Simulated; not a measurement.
# TiB2 (P6/mmm): from the cell to its phonons, part 2 of 2

Wanted: phonon frequencies of TiB2 (P6/mmm) and what follows from them.

DFT PBEsol, scalar-relativistic, plane waves, PAW; PAW set soft_1.

So far. Step 3 (Tight relaxation): The forces vanish by symmetry and the pressure is -0.006 GPa, within the tolerances set. The cell now holds 8.37 Å³/atom. The relaxed cell has a = 3.017, c = 3.185 Å (conventional setting).

### Step 4. Linear response at the zone centre

The zone centre comes first: it holds the modes that light can see, as far as symmetry allows. No field response is asked, since the mesh shows no gap.

The input, input.yaml:

```yaml
crystal:
  lattice:
    - [3.0172551895, 0.0, 0.0]
    - [-1.5086275948, 2.6130196438, 0.0]
    - [0.0, 0.0, 3.1847100654]
  atoms:
    - { symbol: Ti, position: [0.0, 0.0, 0.0] }
    - { symbol: B, position: [0.3333333333, 0.6666666667, 0.5] }
    - { symbol: B, position: [0.6666666667, 0.3333333333, 0.5] }
kpoints:
  mp_grid: { grid: [21, 21, 16] }
hamiltonian:
  xc: pbesol
  pseudopotentials: { kind: paw, paw: { folder: soft_1 }, xc_functional: pbe }
scf:
  occupations: { method: methfessel_paxton, width: 0.2 }
output:
  eigenvalues: true
phonons:
  method: dfpt
```

The run is started by

```bash
dft run input.yaml --threads 8 --pin off --max-ram 15360MiB --backend cpu --events-out ev --progress --plain --runs-dir out
```

Numbers of over 12 decimals in the logs are rounded to 6 here.

The log of the run:

```text
zone centre: on kpoints.mp_grid the ground state, and the responses unless they are solved on pairs of k-points, stand on 1089 of the mesh's 7056 k-points, reduced under 4 symmetry operations, with k and −k counted as one. Each operation leaves every solved displacement unchanged or reverses it
[...]
Crystal: 3 atoms, lattice volume = 25.109 Å³
Basis set: ecut = 420 eV, 503 PW (Γ), exchange–correlation on 48×48×48 points (8 copies of the dense FFT grid, shifted against one another)
Bands: 13, of which v1, the nominal top of the filled ones, is band 9 counted from 1 (8 counted from 0)
Symmetry: 24 space group operations
k-points: 1089 of 7056 (irreducible under 4 space group operations, time reversal used)
[...]
SCF iter   1: F=—  HF=-2783.789342 eV  |F-HF|=—  |Δ(HF+E_count)|=         —  Δρ=1.08e-1  dr2=4.55e0  ethr=3.10e-3  ⟨swp⟩=4.3  Hψ=67234  notcnv=0
[...]
SCF iter   9: F=-2782.629281 eV  HF=-2782.629281 eV  |F-HF|=6.82e-12  |Δ(HF+E_count)|=  3.68e-11  S|Δr|=    0.00e0  Δρ=1.63e-7  dr2=7.91e-12  ethr=1.00e-12  ⟨swp⟩=5.1  Hψ=53142  notcnv=0
SCF 1 converged in 9 iterations: F = -2782.629281 eV  dr2 = 7.91e-12
[...]
DFPT response loops at Γ: preconditioner auto → Kerker (q_TF=auto, 2.581 Å⁻¹) (partly filled bands, converged f_vac=0.000); β = 1.00, the filter's whole step (`scf.mixing.beta` (0.50) is not read by the response loops under this deck's `scf.mixing.preconditioner`; to damp them name `kerker` or `kerker_dos`, under which they read `scf.mixing.beta`, and type it under 1.00, their step now; both keys bind the ground state too); Broyden in place of MSR1
SCF converged after 9 iterations
[...]
Free energy (F): -2782.629281 eV
[...]
Internal energy: -2782.629834 eV  (E = F + TS)
E sigma→0 (E₀):  -2782.629419 eV
Entropy (-TS):   0.000552 eV (0.184 meV/atom)
Fermi energy:    15.393669 eV
[...]
--- Band table (eV; the first three rows and the last of 1089) ---
  k-point 0: bands = [... 5 lower, 12.6463, 12.6463, 13.1551, 13.1797, 17.3320, 17.3320, 19.2051, 19.2051]
  k-point 1: bands = [... 5 lower, 12.3655, 12.6893, 12.6893, 13.9144, 17.1788, 17.1788, 19.1082, 19.1082]
  k-point 2: bands = [... 5 lower, 11.5229, 12.8176, 12.8176, 14.6039, 16.8096, 16.8096, 18.8296, 18.8296]
  k-point 1088: bands = [... 5 lower, 8.4365, 10.1376, 11.0112, 12.6543, 17.8753, 18.4568, 19.1710, 20.0939]
--- Phonons (Γ-DFPT): 4 representative perturbations + reference, on 1089 of 7056 k-points (Σ response iterations 12) ---
  k mesh reduced under 4 symmetry operations, with k and −k counted as one. Each operation leaves every solved displacement unchanged or reverses it
  ASR residual: 7.548e-5 → 0.000e0 eV/Å²; symmetrization residual: 9.771e-7 eV/Å²
  ASR residual per site (eV/Å²): 7.55e-5 2.55e-6 2.55e-6
  Γ frequencies (cm⁻¹): 0.00 0.00 0.00 526.11 526.11 530.14 559.79 900.23 900.23
  non-analytic LO–TO correction: not included (Born effective charges unavailable; polar crystals: no LO–TO splitting at Γ)
```

Wall time 36 s (8 threads of Intel Xeon at 2.70GHz, shared host); peak memory 1.5 GiB; 3 min of CPU time.

Numbers from this step:

```
sum-rule residual before enforcement                    : 7.55e-5 eV/Å²
point group                                             : 6/mmm
highest optical mode at the zone centre (no LO-TO term) : 900.2 cm⁻¹
lowest optical zone-centre mode                         : 526.1 cm⁻¹
```

Patterns of degenerate modes are one choice out of their space. Modes at Γ, with each element's share of the kinetic energy:

| mode | frequency (cm⁻¹) | symmetry | Ti % | B % |
| --- | --- | --- | --- | --- |
| 1 | 0.0 | acoustic | 69 | 31 |
| 2 | 0.0 | acoustic | 69 | 31 |
| 3 | 0.0 | acoustic | 69 | 31 |
| 4 | 526.1 | E1u | 31 | 69 |
| 5 | 526.1 | E1u | 31 | 69 |
| 6 | 530.1 | A2u | 31 | 69 |
| 7 | 559.8 | B1g | 0 | 100 |
| 8 | 900.2 | E2g | 0 | 100 |
| 9 | 900.2 | E2g | 0 | 100 |

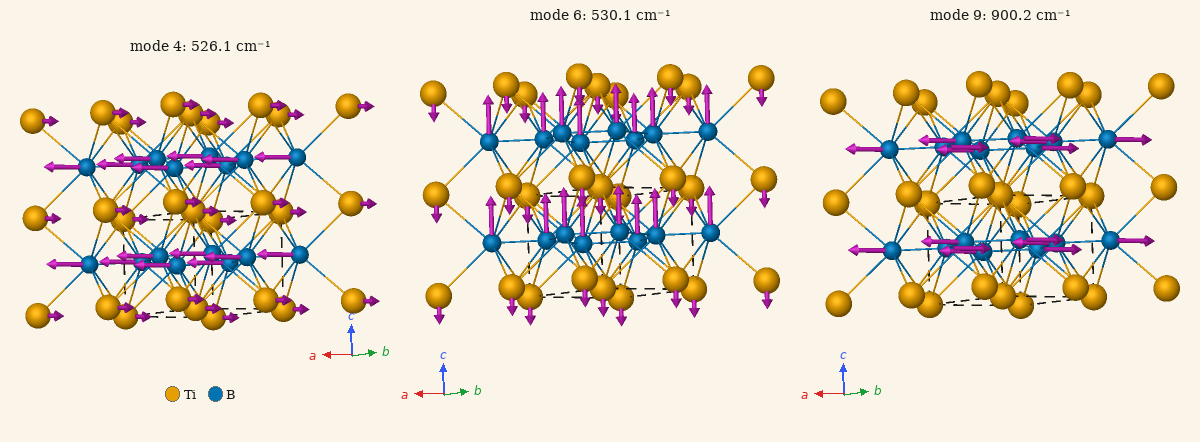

Displacement patterns of modes 4, 6 and 9 at Γ; arrows are exaggerated. 2×2×2 cells are drawn. Some periodic images of atoms are drawn too.

Before it was imposed, the acoustic sum rule was missed by 7.5e-5 eV/Å². Small misses are needed for a sound result but don't prove that mesh and cutoff are converged. The lowest optical mode is real, 526 cm⁻¹.

### Step 5. Response at finite wavevector

Stability and thermal properties need the whole zone. Linear response on a 3×3×4 q mesh gives force constants as far as a supercell of that size would.

Edit input.yaml of step 4 so:

```diff
@@ -20 +20,9 @@
   method: dfpt
+  qmesh: [3, 3, 4]
+  temperatures: { t_max: 1000, t_step: 50 }
+  qpath:
+    path:
+      - [[0.0, 0.0, 0.0], [0.5, 0.0, 0.0], [0.33333333, 0.33333333, 0.0], [0.0, 0.0, 0.0], [0.0, 0.0, 0.5], [0.5, 0.0, 0.5], [0.33333333, 0.33333333, 0.5], [0.0, 0.0, 0.5]]
+      - [[0.5, 0.0, 0.5], [0.5, 0.0, 0.0]]
+      - [[0.33333333, 0.33333333, 0.5], [0.33333333, 0.33333333, 0.0]]
+    npoints: 10
```

The log of the run:

```text
Warning: phonons: the dynamical matrix that this run interpolates holds no multipole term above the dipole-dipole one, and a site of this crystal is no centre of inversion, so its interpolated transverse optical and acoustic branches and sound speeds can stay off near Gamma, and the density of states and the thermodynamics with them. What a run solves at a wave vector of phonons.qpoints, Gamma apart, where the deck admits one, is free of this, and under fd what a larger phonons.supercell samples
[...]
Crystal: 3 atoms, lattice volume = 25.109 Å³
Basis set: ecut = 420 eV, 503 PW (Γ), exchange–correlation on 48×48×48 points (8 copies of the dense FFT grid, shifted against one another)
Bands: 13, of which v1, the nominal top of the filled ones, is band 9 counted from 1 (8 counted from 0)
Symmetry: 24 space group operations
k-points: 432 of 7056
[...]
SCF iter   1: F=—  HF=-2783.789356 eV  |F-HF|=—  |Δ(HF+E_count)|=         —  Δρ=1.08e-1  dr2=4.55e0  ethr=3.10e-3  ⟨swp⟩=4.4  Hψ=26657  notcnv=0
[...]
SCF iter   9: F=-2782.629281 eV  HF=-2782.629281 eV  |F-HF|=8.19e-12  |Δ(HF+E_count)|=  3.64e-11  S|Δr|=    0.00e0  Δρ=1.62e-7  dr2=7.80e-12  ethr=1.00e-12  ⟨swp⟩=5.1  Hψ=21052  notcnv=0
SCF 1 converged in 9 iterations: F = -2782.629281 eV  dr2 = 7.80e-12
[...]
SCF iter   2: F=-2782.629281 eV  HF=-2782.629281 eV  |F-HF|=9.09e-13  |Δ(HF+E_count)|=   2.30e-8  S|Δr|=    0.00e0  Δρ=7.47e-8  dr2=1.67e-12  ethr=1.00e-12  ⟨swp⟩=3.2  Hψ=14613  notcnv=0
SCF 2 converged in 2 iterations: F = -2782.629281 eV  dr2 = 1.67e-12
phonons: the bands overlap, so this run is a metal and interpolates without the dipole-dipole term. If the crystal is really an insulator or semiconductor, its LO-TO splitting is missing
NSCF: frozen V_eff on 432 k-points
[...]
DFPT response loops at q = (0, 0, 0) (fractional): preconditioner auto → Kerker (q_TF=auto, 2.581 Å⁻¹) (partly filled bands, converged f_vac=0.000); β = 1.00, the filter's whole step (`scf.mixing.beta` (0.50) is not read by the response loops under this deck's `scf.mixing.preconditioner`; to damp them name `kerker` or `kerker_dos`, under which they read `scf.mixing.beta`, and type it under 1.00, their step now; both keys bind the ground state too); Broyden in place of MSR1
[...]
SCF converged after 9 iterations
[...]
Free energy (F): -2782.629281 eV
[...]
Internal energy: -2782.629834 eV  (E = F + TS)
E sigma→0 (E₀):  -2782.629419 eV
Entropy (-TS):   0.000552 eV (0.184 meV/atom)
Fermi energy:    15.393669 eV
[...]
--- Band table (eV; the first three rows and the last of 432) ---
  k-point 0: bands = [... 5 lower, 12.6463, 12.6463, 13.1551, 13.1797, 17.3320, 17.3320, 19.2051, 19.2051]
  k-point 1: bands = [... 5 lower, 12.3655, 12.6893, 12.6893, 13.9144, 17.1788, 17.1788, 19.1082, 19.1082]
  k-point 2: bands = [... 5 lower, 11.5229, 12.8176, 12.8176, 14.6039, 16.8096, 16.8096, 18.8296, 18.8296]
  k-point 431: bands = [... 5 lower, 6.7282, 9.6200, 12.1379, 12.1379, 18.0091, 19.8292, 19.8292, 20.0218]
--- Phonons (Γ-DFPT): 4 representative perturbations + reference (Σ response iterations 12) ---
  ASR residual: 7.385e-5 → 0.000e0 eV/Å²; symmetrization residual: 9.079e-7 eV/Å²
  ASR residual per site (eV/Å²): 7.38e-5 2.75e-6 2.75e-6
  Γ frequencies (cm⁻¹): 0.00 0.00 0.00 526.11 526.11 530.14 559.79 900.23 900.23
--- Phonons (arbitrary-q DFPT): 9 irreducible q on the 3×3×4 mesh ---
  q = [0.0000, 0.0000, 0.0000] (star 1, of the zone-centre solve; hermiticity 9.13e-8, symmetrization 2.25e-11): -0.00 -0.00 -0.00 526.11 526.11 530.14 559.79 900.23 900.23
  q = [0.0000, 0.0000, 0.2500] (star 2, 4 solved perturbations in 5408 linear systems a pass and spin channel, the states on 1936 of 7056 k-point pairs; hermiticity 7.77e-8, symmetrization 8.46e-10): 193.00 193.00 246.14 489.64 489.64 539.61 609.49 911.36 911.36
[...]
q = [0.0000, 0.3333, 0.0000] (star 6, 6 solved perturbations on 2079 of 7056 k-point pairs; hermiticity 8.83e-8, symmetrization 1.60e-10): 273.25 280.67 339.94 520.85 534.29 567.32 680.55 885.72 901.12
[...]
sum rule: each row above includes the acoustic sum rule's correction from the zone centre's row sums; it moved no ω² by more than (0.65 cm⁻¹)²
  mesh force constants: q→R imaginary residual 1.74e-16; ASR residual 7.385e-5 → 0.000e0 eV/Å²; symmetrization residual 2.132e-14 eV/Å²
  interpolated dispersion: 93 rows × 9 modes
  density of states and harmonic sums: on the 24×24×20 q-mesh, interpolated from the force constants of a 3×3×4 supercell (no non-analytic term)
  largest difference from the sums on the solved wave vectors: F 1.30e-2 eV, S 2.01e-5 and C_V 7.16e-6 eV/K
  zero-point energy: 0.311825 eV/cell   skipped modes (ω ≤ 0): 3   left out of the sums: 2.89e-5 of the cell's modes: C_V's classical limit lies that fraction below 3 k_B per atom; for a crystal, a wire or a layer, F and S can be off by more, and a phonons.interpolated_qmesh denser along its periods is the remedy for the sampling
```

It took 6.2 min on 8 threads; peak memory 3.6 GiB; 39 min of CPU time.

Numbers from this step:

| Property | Result |
| --- | --- |
| sum-rule residual before enforcement | 7.38e-5 eV/Å² |
| lowest frequency on the path | 0 cm⁻¹ |
| highest frequency on the path or at a solved wavevector | 921.3 cm⁻¹ |
| mean frequency | 558.9 cm⁻¹ |
| Debye temperature (second moment) | 1115 K |
| logarithmic mean frequency | 512.7 cm⁻¹ |
| lowest mode on the q mesh (acoustic modes at Γ apart) | 193 cm⁻¹ |
| zero-point energy per atom | 103.9 meV |
| heat capacity at 300 K | 14.42 J/(mol atoms K) |
| vibrational entropy at 300 K | 9.176 J/(mol atoms K) |
| edges of the widest gap between branches, on path and mesh | 359.5, 431.1 cm⁻¹ |

Frequencies (cm⁻¹) solved at each irreducible wavevector; negative means imaginary. Frequencies by wavevector, by row:

| q in reciprocal lattice units | star | mode 1 | mode 2 | mode 3 | mode 4 | mode 5 | mode 6 | mode 7 | mode 8 | mode 9 |
| --- | --- | --- | --- | --- | --- | --- | --- | --- | --- | --- |
| 0 0 0 | 1 | 0 | 0 | 0 | 526.1 | 526.1 | 530.1 | 559.8 | 900.2 | 900.2 |
| 0 0 0.25 | 2 | 193 | 193 | 246.1 | 489.6 | 489.6 | 539.6 | 609.5 | 911.4 | 911.4 |
| 0 0 -0.5 | 1 | 304.4 | 304.4 | 348.1 | 431.1 | 431.1 | 526 | 628.2 | 914.6 | 914.6 |
| 0 0.3333 0 | 6 | 273.2 | 280.7 | 339.9 | 520.9 | 534.3 | 567.3 | 680.5 | 885.7 | 901.1 |
| 0 0.3333 0.25 | 12 | 283.5 | 304.6 | 345 | 517.6 | 550.9 | 586.1 | 677.1 | 888.5 | 889.9 |
| 0 0.3333 -0.5 | 6 | 300.6 | 335.1 | 339.4 | 511.7 | 562.2 | 608.9 | 675 | 877.2 | 895.4 |
| 0.3333 0.3333 0 | 2 | 343.9 | 343.9 | 351.4 | 549.1 | 549.1 | 645.9 | 761.9 | 761.9 | 921.3 |
| 0.3333 0.3333 0.25 | 4 | 334.8 | 334.8 | 341.1 | 563.6 | 563.6 | 637.9 | 764.6 | 764.6 | 913.2 |
| 0.3333 0.3333 -0.5 | 2 | 327 | 327 | 349.8 | 578.4 | 578.4 | 631.7 | 768 | 768 | 911.3 |

Interpolated from a 3×3×4 q mesh. Phonon branches along the path, in cm⁻¹:

| point | branch 1 | branch 2 | branch 3 | branch 4 | branch 5 | branch 6 | branch 7 | branch 8 | branch 9 |
| --- | --- | --- | --- | --- | --- | --- | --- | --- | --- |
| Γ | 0 | 0 | 0 | 526 | 526 | 530 | 560 | 900 | 900 |
| M | 311 | 332 | 360 | 526 | 529 | 570 | 806 | 842 | 876 |
| K | 344 | 344 | 351 | 549 | 549 | 646 | 762 | 762 | 921 |
| Γ | 0 | 0 | 0 | 526 | 526 | 530 | 560 | 900 | 900 |
| A | 304 | 304 | 348 | 431 | 431 | 526 | 628 | 915 | 915 |
| L | 304 | 341 | 346 | 532 | 572 | 597 | 786 | 820 | 891 |
| H | 327 | 327 | 350 | 578 | 578 | 632 | 768 | 768 | 911 |
| A | 304 | 304 | 348 | 431 | 431 | 526 | 628 | 915 | 915 |
| jump to L | 304 | 341 | 346 | 532 | 572 | 597 | 786 | 820 | 891 |
| M | 311 | 332 | 360 | 526 | 529 | 570 | 806 | 842 | 876 |
| jump to H | 327 | 327 | 350 | 578 | 578 | 632 | 768 | 768 | 911 |
| K | 344 | 344 | 351 | 549 | 549 | 646 | 762 | 762 | 921 |

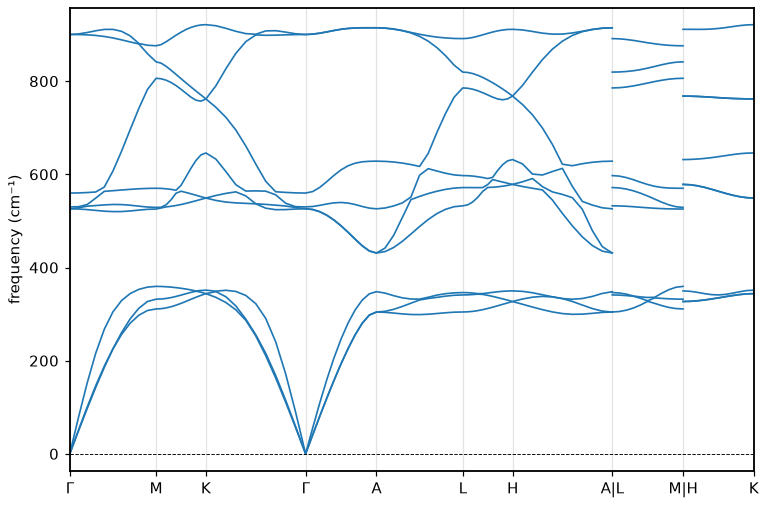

Phonon branches along the path.

The phonon density of states has structure finer than the step of the table below, so its rows give means over 50 cm⁻¹, whole bins alone (the curve runs from 5 to 925 cm⁻¹). Peaks (cm⁻¹: height): 345.0: 0.0580, 565.0: 0.0490, 905.0: 0.0599.

Tetrahedra on a 24×24×20 mesh, mean over bins of 10 cm-1. Interpolated from a 3×3×4 q mesh. Phonon density of states against wavenumber; means over each step:

| wavenumber (cm⁻¹) | phonon density of states (1/cm⁻¹/cell) |
| --- | --- |
| 50 | 1.1e-4 |
| 100 | 4.8e-4 |
| 150 | 0.00121 |
| 200 | 0.00263 |
| 250 | 0.00602 |
| 300 | 0.0216 |
| 350 | 0.0280 |
| 400 | 0 |
| 450 | 0.00106 |
| 500 | 0.00792 |
| 550 | 0.0376 |
| 600 | 0.0183 |
| 650 | 0.00376 |
| 700 | 0.00396 |
| 750 | 0.00613 |
| 800 | 0.00493 |
| 850 | 0.00702 |
| 900 | 0.0293 |

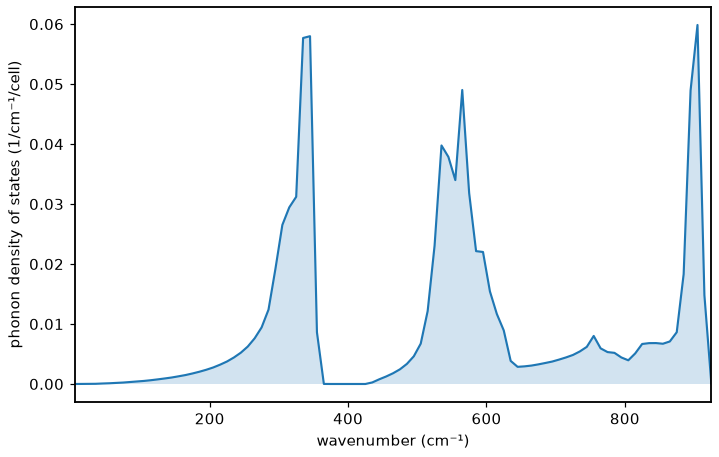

Phonon density of states, plotted against wavenumber.

The partial phonon density of states has structure finer than the step of the table below, so its rows give means over 50 cm⁻¹, whole bins alone (the curve runs from -10 to 959 cm⁻¹). Peaks (cm⁻¹: height): B 562.8: 0.0407, 904.1: 0.0506; Ti 337.4: 0.0558.

Phonopy on the run's constants, 21x21x17 mesh, Gaussian sigma 6.9 cm-1. Interpolated from a 3×3×4 q mesh. The partial phonon density of states by wavenumber; means over each step; values in 1/cm⁻¹/cell:

| wavenumber (cm⁻¹) | B | Ti |
| --- | --- | --- |
| 50 | 3.6e-5 | 8.4e-5 |
| 100 | 1.4e-4 | 3.4e-4 |
| 150 | 3.3e-4 | 9.0e-4 |
| 200 | 6.0e-4 | 0.00202 |
| 250 | 9.9e-4 | 0.00508 |
| 300 | 0.00148 | 0.0203 |
| 350 | 4.6e-4 | 0.0271 |
| 400 | 5.7e-6 | 5.6e-6 |
| 450 | 0.00104 | 7.9e-5 |
| 500 | 0.00750 | 9.5e-4 |
| 550 | 0.0341 | 0.00254 |
| 600 | 0.0183 | 2.2e-4 |
| 650 | 0.00385 | 5.1e-5 |
| 700 | 0.00395 | 3.6e-5 |
| 750 | 0.00599 | 2.8e-5 |
| 800 | 0.00504 | 2.5e-5 |
| 850 | 0.00712 | 3.1e-5 |
| 900 | 0.0288 | 7.8e-5 |

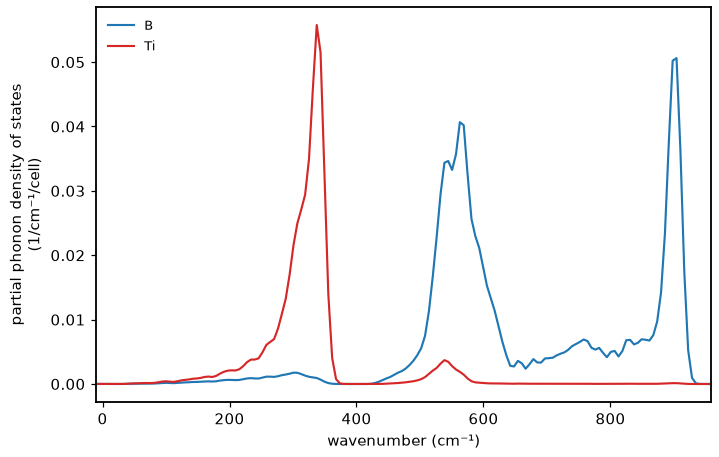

Partial phonon density of states, plotted against wavenumber.

Harmonic thermodynamic functions per atom, from the density of states. Interpolated from a 3×3×4 q mesh. Thermodynamic functions, by row:

| T (K) | F_vib (meV/atom) | S (J/mol-atom/K) | C_V (J/mol-atom/K) |
| --- | --- | --- | --- |
| 0 | 103.9 | 0 | 0 |
| 50 | 103.9 | 0.057 | 0.215 |
| 100 | 103.8 | 0.728 | 2.338 |
| 200 | 101.3 | 4.411 | 9.087 |
| 300 | 94.28 | 9.176 | 14.42 |
| 400 | 82.33 | 13.83 | 17.8 |
| 500 | 65.77 | 18.04 | 19.89 |
| 600 | 45.09 | 21.79 | 21.22 |
| 700 | 20.74 | 25.14 | 22.11 |
| 800 | -6.89 | 28.13 | 22.72 |
| 900 | -37.47 | 30.83 | 23.15 |
| 1000 | -70.71 | 33.29 | 23.48 |

Harmonic mean-square displacement, third of the trace. Interpolated from a 3×3×4 q mesh. Mean square displacements, by row:

| T (K) | Ti1 U_eq (Å²) | B2 U_eq (Å²) | B3 U_eq (Å²) |
| --- | --- | --- | --- |
| 0 | 0.00114 | 0.00252 | 0.00252 |
| 100 | 0.00121 | 0.00256 | 0.00256 |
| 300 | 0.00197 | 0.00308 | 0.00308 |
| 600 | 0.00354 | 0.00461 | 0.00461 |

Symmetry leaves 9 wavevectors to solve. The lowest mode among them, the acoustic zeros apart, lies at q = (0, 0, 0.25) and is real, 193 cm⁻¹.

### Step 6. Results

* space group after relaxation (within 0.01 Å): P6/mmm
* volume per atom: 8.37 Å³
* electronic character: no gap on this mesh
* highest optical mode at the zone centre (no LO-TO term): 900 cm⁻¹
* lowest optical zone-centre mode: 526 cm⁻¹
* lowest mode on the q mesh (acoustic modes at Γ apart): 193 cm⁻¹
* highest frequency on the path or at a solved wavevector: 921 cm⁻¹
* zero-point energy per atom: 104 meV
* heat capacity at 300 K: 14.4 J/(mol atoms K)
* vibrational entropy at 300 K: 9.18 J/(mol atoms K)
* Debye temperature (second moment): 1115 K
* imaginary modes on the 3×3×4 q mesh: none

**Reading.** The structure is a minimum as far as tested: no mode is imaginary at the 9 irreducible wavevectors of the 3×3×4 mesh, and the softest away from the acoustic zeros lies at 193 cm⁻¹. The optical modes at Γ span 526 to 900 cm⁻¹. The highest mode in this list at Γ, 900.2 cm⁻¹, is mostly motion of B (100 % of the kinetic energy). On the path and the mesh, the widest gap between branches runs from 360 to 431 cm⁻¹. With no gap, or one that is small against the smearing, the frequencies hang on the k mesh and the smearing, most of all near Kohn anomalies. The PAW files were made for PBE and serve the other functionals too. These are harmonic frequencies at zero temperature: anharmonic shifts, linewidths and thermal expansion are left out.

[Logs are printed without paths, hosts, clocks, repeated set-up lines and the standing remarks that a program may print on its own settings, such as how far it seeks lower states.]

[Hosts, paths, dates, database ids (printed as entryN), source tags and the programs' standing remarks are cut or masked in the printed files.]
